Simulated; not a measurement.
TiCo: single-point calculation

The run: single-point calculation of TiCo (2 atoms in the cell). Method and program: DFT, PBE, plane waves, PAW, spin-polarised.

The structure derives from a Materials Project entry. Figures and captions count atoms from 1; the log counts them from 0 in places.

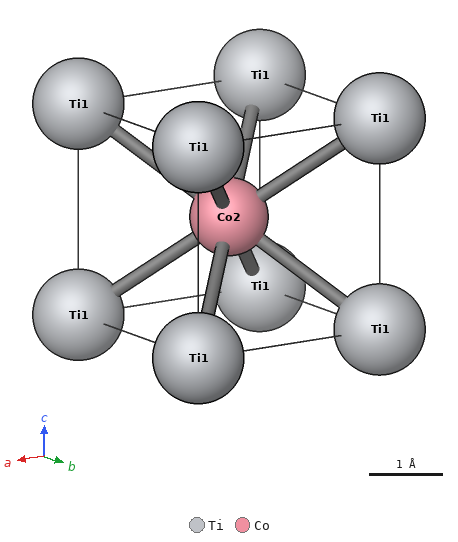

The input geometry (ball-and-stick view of the cell of the calculation, seen at an oblique angle; atoms are numbered from 1 in the order of the input). Near neighbours in the crystal (not all of them lie inside the picture): Ti has 8 Co at 2.59 Å; Co has 8 Ti at 2.59 Å.

**Summary**

```csv
quantity,value
outcome,converged
space group (tolerance 0.01 Å),Pm-3m (221)
electrons treated,29
free energy,−7626.6275 eV
Fermi energy,16.663 eV
gap on the k-point mesh,none (metallic)
net moment of the cell,0.88 μB
integrated absolute moment,1.11 μB
pressure,0.07 GPa
largest force (length of the vector),under 0.001 eV/Å
hardware,"1 thread of Arm Neoverse N1, 60 GiB of memory available, shared host"
wall time,49 s
peak memory,0.39 GiB
```

**Notes**

Settings chosen away from the usual ones: kpoints.mp_grid.shift set to [0.5, 0.5, 0.5]; scf.mixing.algorithm set to broyden; scf.mixing.beta set to 0.2; scf.eigensolver.kind set to davidson. Warnings of the run: the state was not tested for a lower one.

**Input**
```yaml
crystal:
  lattice:
    - [2.985200151, 0.0, 0.0]
    - [0.0, 2.985200151, 0.0]
    - [0.0, 0.0, 2.985200151]
  atoms:
    - { symbol: Ti, position: [0.0, 0.0, 0.0] }
    - { symbol: Co, position: [0.5, 0.5, 0.5], spin: 0.6 }
basis:
  ecutwfc: 420
kpoints:
  mp_grid: { grid: [18, 18, 18], shift: [0.5, 0.5, 0.5] }
hamiltonian:
  xc: pbe
scf:
  occupations: { method: gaussian, width: 0.1 }
  mixing: { algorithm: broyden, beta: 0.2 }
  eigensolver: { kind: davidson }
output:
  forces: true
  eigenvalues: true
  stress: true
magnetization:
  spin_polarized: true
```

Launched with:
```bash
dft run input.yaml --threads 1 --pin off --max-ram 2560MiB --backend cpu --events-out ev --progress --plain --runs-dir out
```

**Output**
```
Engine: dft, aarch64-unknown-linux-gnu
Pseudopotentials: kind: paw
Pseudopotential: Ti, paw, valence charge 12, recommended cutoff 420 eV (normal), Ti.paw
Pseudopotential: Co, paw, valence charge 17, recommended cutoff 420 eV (normal), Co.paw
Functional definition: PBE
  parameter kappa = 0.804
  parameter beta = 0.06672455060314922
  exchange = pbe_x(kappa = kappa, mu = beta*pi^2/3)
  correlation = pbe_c(beta = beta)
Crystal: 2 atoms, lattice volume = 26.602 Å³
Basis set: ecut = 420 eV, 485 PW (Γ), exchange–correlation on 40×40×40 points (8 copies of the dense FFT grid, shifted against one another)
Bands: 19, of which v1, the nominal top of the filled ones, is band 15 counted from 1 (14 counted from 0)
Symmetry: 48 space group operations
Space group: Pm-3m (ITA 221), of the structure as read, at distance tolerance 3.0e-5 Å
Magnetic group: BNS 221.92 (UNI 1594), of the structure as read, at distance tolerance 3.0e-5 Å
k-points: 165 of 5832
Non-local potential: Ti, projectors of the file, l = 0: 3, l = 1: 2, l = 2: 3, l = 3: 1
Non-local potential: Co, projectors of the file, l = 0: 3, l = 1: 2, l = 2: 3, l = 3: 1
PAW form: soft (Blöchl's): semilocal exchange-correlation on the pseudo side does not see the compensation charge
PAW one-centre angular grid: Ti, 590 points (default); XC on 64 Gauss nodes
PAW one-centre angular grid: Co, 590 points (default); XC on 64 Gauss nodes
Initial density: superposition of atomic densities (chi_scale 0.1, normalization cell)
Starting moments: Σ|m| = 0.6 μB on 1 of 2 sites
Initial wavefunctions: pseudopotential atomic-orbital guess
Functional: x = pbe(κ = 0.804, μ = 0.2195149727645171), c = pbe(β = 0.06672455060314922)
iter 1 solved again at ethr=5.77e-3 eV; its pass at ethr=1.00e-1 eV (dr2=1.67e0 eV) is discarded
SCF iter   1: F=—  HF=-7626.403749 eV  |F-HF|=—  |Δ(HF+E_count)|=         —  Δρ=8.95e-2 (↑3.11e-2 ↓8.95e-2)  dr2=1.59e0  dr2_m=5.45e-1  M=0.924 μB ∫|m|=1.100 μB  β_m=0.37  ethr=5.77e-3  ⟨swp⟩=2.4  Hψ=29785  notcnv=0
Mixer restart at iter 1: flushing history
preconditioner: auto → none  [metal: Δε(μ)=0.019 eV  Ē_g=4.437 eV  σ=0.100 eV  W_gap=0.11  n_scr=6 (ndim 8)  ℏωp=26.0 eV  f_vac=0.000  D(μ)=1.31/eV (n_scr^D=18)  sad-step TF]
SCF iter   2: F=—  HF=-7626.004783 eV  |F-HF|=—  |Δ(HF+E_count)|=   3.99e-1  Δρ=5.16e-2 (↑3.18e-2 ↓5.16e-2)  dr2=8.80e-1  dr2_m=2.34e-1  M=0.919 μB ∫|m|=1.107 μB  β_m=0.80  ethr=5.49e-3  ⟨swp⟩=2.0  Hψ=12540  notcnv=0  κ⁻¹=1.0e0(r=1)
SCF iter   3: F=—  HF=-7626.131119 eV  |F-HF|=—  |Δ(HF+E_count)|=   1.26e-1  Δρ=1.88e-2 (↑1.27e-2 ↓1.88e-2)  dr2=9.05e-2  dr2_m=2.80e-2  M=0.910 μB ∫|m|=1.221 μB  β_m=0.80  ethr=3.03e-3  ⟨swp⟩=3.9  Hψ=15573  notcnv=0  defer=4  κ⁻¹=4.7e-1(r=2)
SCF iter   4: F=—  HF=-7626.294356 eV  |F-HF|=—  |Δ(HF+E_count)|=   1.63e-1  Δρ=8.19e-3 (↑8.19e-3 ↓7.64e-3)  dr2=2.72e-2  dr2_m=7.28e-5  M=0.899 μB ∫|m|=1.266 μB  β_m=0.80  ethr=3.12e-4  ⟨swp⟩=4.1  Hψ=16161  notcnv=0  defer=1  κ⁻¹=2.7e-3(r=3)
SCF iter   5: F=—  HF=-7626.502996 eV  |F-HF|=—  |Δ(HF+E_count)|=   2.09e-1  Δρ=6.61e-3 (↑2.92e-3 ↓6.61e-3)  dr2=2.19e-2  dr2_m=1.63e-3  M=0.883 μB ∫|m|=1.255 μB  β_m=0.80  ethr=9.38e-5  ⟨swp⟩=3.9  Hψ=17262  notcnv=0  κ⁻¹=3.4e-4(r=4)
SCF iter   6: F=—  HF=-7626.542083 eV  |F-HF|=—  |Δ(HF+E_count)|=   3.91e-2  Δρ=4.91e-3 (↑2.34e-3 ↓4.91e-3)  dr2=1.15e-2  dr2_m=1.11e-3  M=0.882 μB ∫|m|=1.235 μB  β_m=0.80  ethr=7.56e-5  ⟨swp⟩=2.6  Hψ=12034  notcnv=0  defer=1  κ⁻¹=2.6e-4(r=5)
SCF iter   7: F=—  HF=-7626.605604 eV  |F-HF|=—  |Δ(HF+E_count)|=   6.35e-2  Δρ=1.47e-3 (↑1.39e-3 ↓1.47e-3)  dr2=2.49e-3  dr2_m=1.16e-5  M=0.881 μB ∫|m|=1.173 μB  β_m=0.80  ethr=3.96e-5  ⟨swp⟩=3.9  Hψ=16862  notcnv=0  κ⁻¹=6.6e-6(r=6)
iter 8 solved again at ethr=4.69e-7 eV; its pass at ethr=8.57e-6 eV (dr2=1.36e-4 eV) is discarded
SCF iter   8: F=—  HF=-7626.624736 eV  |F-HF|=—  |Δ(HF+E_count)|=   1.91e-2  Δρ=1.13e-3 (↑1.13e-3 ↓7.44e-4)  dr2=1.35e-4  dr2_m=1.53e-4  M=0.879 μB ∫|m|=1.138 μB  β_m=0.80  ethr=4.69e-7  ⟨swp⟩=2.5  Hψ=27704  notcnv=0  κ⁻¹=1.2e-6(r=7)
SCF iter   9: F=—  HF=-7626.626672 eV  |F-HF|=—  |Δ(HF+E_count)|=   1.94e-3  Δρ=3.38e-4 (↑3.38e-4 ↓1.91e-4)  dr2=1.90e-5  dr2_m=5.56e-6  M=0.878 μB ∫|m|=1.121 μB  β_m=0.80  ethr=4.67e-7  ⟨swp⟩=4.5  Hψ=15545  notcnv=0  κ⁻¹=9.4e-7(r=8)
SCF iter  10: F=—  HF=-7626.627294 eV  |F-HF|=—  |Δ(HF+E_count)|=   6.21e-4  Δρ=2.84e-4 (↑2.84e-4 ↓1.81e-4)  dr2=2.06e-5  dr2_m=1.38e-6  M=0.877 μB ∫|m|=1.118 μB  β_m=0.80  ethr=6.54e-8  ⟨swp⟩=4.8  Hψ=18740  notcnv=0  κ⁻¹=3.8e-7(r=8)
SCF iter  11: F=—  HF=-7626.627286 eV  |F-HF|=—  |Δ(HF+E_count)|=   7.46e-6  Δρ=3.01e-4 (↑3.01e-4 ↓1.88e-4)  dr2=2.28e-5  dr2_m=1.61e-6  M=0.877 μB ∫|m|=1.118 μB  β_m=0.80  ethr=6.54e-8  ⟨swp⟩=2.0  Hψ=11149  notcnv=0  κ⁻¹=9.1e-9(r=8)
SCF iter  12: F=—  HF=-7626.627473 eV  |F-HF|=—  |Δ(HF+E_count)|=   1.87e-4  Δρ=2.11e-4 (↑2.11e-4 ↓1.49e-4)  dr2=1.67e-5  dr2_m=4.04e-7  M=0.877 μB ∫|m|=1.112 μB  β_m=0.80  ethr=6.54e-8  ⟨swp⟩=4.5  Hψ=16381  notcnv=0  κ⁻¹=2.2e-8(r=8)
SCF iter  13: F=—  HF=-7626.627503 eV  |F-HF|=—  |Δ(HF+E_count)|=   3.04e-5  Δρ=1.18e-4 (↑1.18e-4 ↓5.10e-5)  dr2=3.81e-6  dr2_m=8.52e-7  M=0.877 μB ∫|m|=1.108 μB  β_m=0.80  ethr=5.74e-8  ⟨swp⟩=3.2  Hψ=12720  notcnv=0  κ⁻¹=1.2e-7(r=8)
SCF iter  14: F=—  HF=-7626.627511 eV  |F-HF|=—  |Δ(HF+E_count)|=   7.90e-6  Δρ=6.51e-5 (↑6.51e-5 ↓4.10e-5)  dr2=1.56e-6  dr2_m=5.85e-8  M=0.877 μB ∫|m|=1.106 μB  β_m=0.80  ethr=1.31e-8  ⟨swp⟩=4.0  Hψ=15592  notcnv=0  κ⁻¹=5.5e-8(r=8)
SCF iter  15: F=—  HF=-7626.627513 eV  |F-HF|=—  |Δ(HF+E_count)|=   1.63e-6  Δρ=7.55e-6 (↑5.49e-6 ↓7.55e-6)  dr2=1.42e-8  dr2_m=6.19e-9  M=0.877 μB ∫|m|=1.107 μB  β_m=0.80  ethr=5.40e-9  ⟨swp⟩=3.6  Hψ=14803  notcnv=0  κ⁻¹=7.3e-7(r=8)
SCF iter  16: F=—  HF=-7626.627513 eV  |F-HF|=—  |Δ(HF+E_count)|=   4.73e-8  Δρ=1.07e-5 (↑2.84e-6 ↓1.07e-5)  dr2=2.80e-8  dr2_m=8.38e-9  M=0.877 μB ∫|m|=1.107 μB  β_m=0.80  ethr=4.90e-11  ⟨swp⟩=4.7  Hψ=18916  notcnv=0  κ⁻¹=4.0e-6(r=8)
SCF iter  17: F=—  HF=-7626.627514 eV  |F-HF|=—  |Δ(HF+E_count)|=   5.69e-7  Δρ=9.38e-6 (↑2.66e-6 ↓9.38e-6)  dr2=3.11e-8  dr2_m=3.29e-9  M=0.877 μB ∫|m|=1.107 μB  β_m=0.80  ethr=4.90e-11  ⟨swp⟩=4.6  Hψ=16152  notcnv=0  κ⁻¹=1.9e-5(r=8)
SCF iter  18: F=—  HF=-7626.627514 eV  |F-HF|=—  |Δ(HF+E_count)|=   2.34e-7  Δρ=3.30e-6 (↑2.29e-6 ↓3.30e-6)  dr2=1.08e-9  dr2_m=1.34e-9  M=0.877 μB ∫|m|=1.107 μB  β_m=0.80  ethr=4.90e-11  ⟨swp⟩=4.3  Hψ=15670  notcnv=0  κ⁻¹=1.6e-6(r=8)
SCF iter  19: F=—  HF=-7626.627514 eV  |F-HF|=—  |Δ(HF+E_count)|=   1.29e-7  Δρ=1.93e-6 (↑1.93e-6 ↓9.74e-7)  dr2=3.98e-10  dr2_m=2.44e-10  M=0.877 μB ∫|m|=1.107 μB  β_m=0.80  ethr=3.71e-12  ⟨swp⟩=4.6  Hψ=19794  notcnv=0  κ⁻¹=1.6e-6(r=8)
SCF iter  20: F=-7626.627514 eV  HF=-7626.627514 eV  |F-HF|=2.22e-9  |Δ(HF+E_count)|=   2.46e-8  Δρ=1.43e-6 (↑1.17e-6 ↓1.43e-6)  dr2=2.94e-11  dr2_m=3.87e-10  M=0.877 μB ∫|m|=1.106 μB  ethr=1.37e-12  ⟨swp⟩=4.6  Hψ=19686  notcnv=0
SCF 1 converged in 20 iterations: F = -7626.627514 eV  dr2 = 2.94e-11
  Residual-converged pass: ⟨swp⟩=1.0  Hψ=6274  notcnv=0  max |occ|·‖R‖ = 6.7e-6 eV (tolerance 6.7e-6 eV)  dr2=2.94e-11  dr2_m=3.87e-10  dr2_onsite=2.86e-9  max |Δocc| = 1.1e-12
  greatest PAW one-centre occupation: 1.000 electrons in one spin orbital (limit 2), on the Co atom at site 1 (counted from 0), in its partial waves of l = 1
```

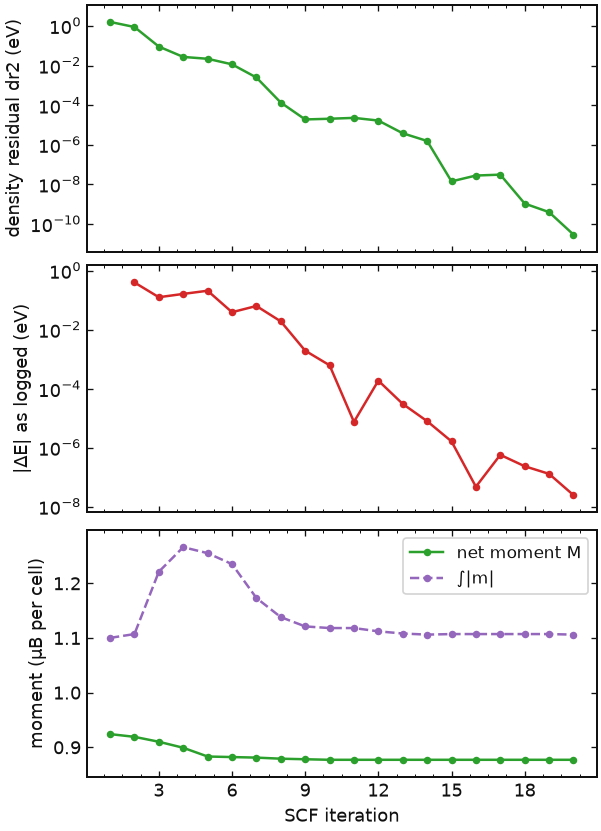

Convergence of the self-consistent field: density residual dr2, size of the energy change and magnetic moment against the SCF iteration. The residual falls almost steadily, with no more than small rises. The net moment stays at 0.9 μB per cell.

```
this state was not tested for a lower state beside it, because the mixer in use, unlike msr1, does not test its closes by its own steps (another_mixer; see scf.mixing.algorithm and scf.lower_state_search)
SCF converged after 20 iterations
Magnetization: 0.8772 μB (14.9386 up, 14.0614 down)
Absolute magnetization: 1.1112 μB (∫|ρ↑−ρ↓|, with the PAW one-centre terms)
Spin contamination: 0.0749 ħ² per cell (⟨S²⟩ above its minimum at these occupations)
Per-site moments (μB) at R_I (Å): [(-0.035895160981574234, 1.0664194060356962), (0.9852298665385097, 1.0664194060356962)]
Free energy (F): -7626.627514 eV
Harris-Foulkes:  -7626.627514 eV  (|F-HF|=2.22e-9)
Internal energy: -7626.619267 eV  (E = F + TS)
E sigma→0 (E₀):  -7626.623391 eV
Entropy (-TS):   -0.008247 eV (-4.123 meV/atom)
Fermi energy:    16.663229 eV
--- Per-component energies (eV) ---
  E_band       = -404.601280
  E_kinetic    = 729.215437
  E_local      = -3881.294474  (includes V_loc(G=0)·N_el)
  E_nonlocal   = 459.802090
  E_hartree    = 1638.271591
  E_xc         = -257.702127
  E_vxc        = -328.759743  (∫ρ·V_xc dr)
  E_paw        = -2562.718006  (= ΣΔE_a)
  E_vpaw       = -660.108261  (= ΣTr[D̂ρ^β])
  E_aug_tail   = 0.000174  (compensation charges beyond the density's cutoff)
  E_ewald      = -3752.193953
  E_smearing   = -0.008247  (= −TS)
  E_closure    = -0.000000  (closes the sum)
  Σ components = -7626.627514   (vs F -7626.627514, Δ=0.00e0)
--- Forces (eV/Å), atoms counted from 1 ---
  atom   1  Ti    -0.00000000     0.00000000    -0.00000000
  atom   2  Co    -0.00000000    -0.00000000     0.00000000
  max |Σ_I F_I| component: 5.82e-29 eV/Å
--- Stress (GPa, compression-positive) ---
        0.070387      -0.000000      -0.000000
        0.000000       0.070387       0.000000
        0.000000       0.000000       0.070387
  P = ⅓ Tr σ = 0.0704 GPa (0.704 kbar)
--- Band table (eV; the first three rows and the last of 330) ---
  k-point 0 ↑: bands = ["-79.0944", "-42.3566", "-42.3564", "-42.3564", "-40.4187", "-16.5307", "-16.5301", "-16.5301", "8.9944", "12.4726", "12.4726", "14.7689", "14.7689", "14.7914", "17.1475", "17.1475", "19.2693", "19.3329", "19.3329"]
  k-point 1 ↑: bands = ["-79.0943", "-42.3584", "-42.3564", "-42.3563", "-40.4161", "-16.5486", "-16.5292", "-16.5288", "9.1164", "12.5199", "12.5264", "14.7517", "14.7591", "14.8169", "17.0966", "17.1694", "19.0936", "19.1679", "19.3270"]
  k-point 2 ↑: bands = ["-79.0941", "-42.3621", "-42.3561", "-42.3560", "-40.4114", "-16.5828", "-16.5267", "-16.5264", "9.3562", "12.6122", "12.6264", "14.7316", "14.7413", "14.8537", "16.9975", "17.2013", "18.8172", "18.8842", "19.2867"]
  k-point 164 ↓: bands = ["-77.9269", "-41.2382", "-41.2382", "-41.2382", "-40.3513", "-16.7785", "-16.7784", "-16.7784", "14.2777", "14.3333", "14.3333", "14.5745", "14.5745", "14.5767", "16.7603", "16.7603", "19.7761", "19.7761", "23.8468"]
```

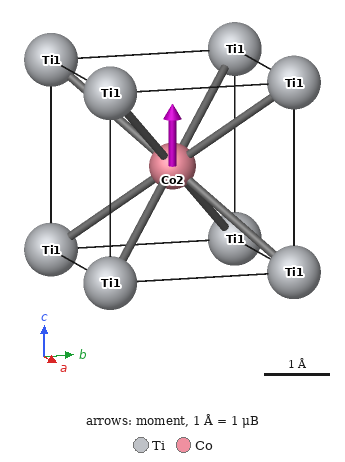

Magnetic moments of the sites as pink arrows (ball-and-stick view of the cell of the calculation, seen slightly off an axis; atoms are numbered from 1 in the order of the input); small moments hardly show. The run is collinear, so the axis drawn is arbitrary. Site moments: Co2 (0.99 μB). They are counted near the atoms and needn't add up to the moment of the cell.

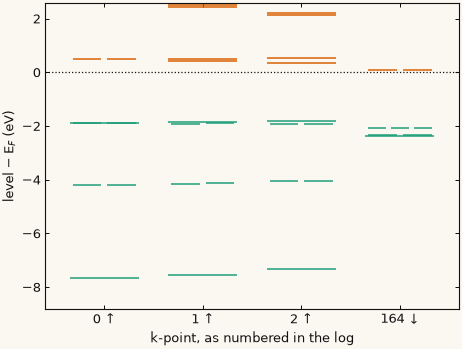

Kohn–Sham levels near the Fermi level (dotted) at the few k-points that the log prints; levels within 0.02 eV of each other stand side by side. The system is metallic on the full mesh.
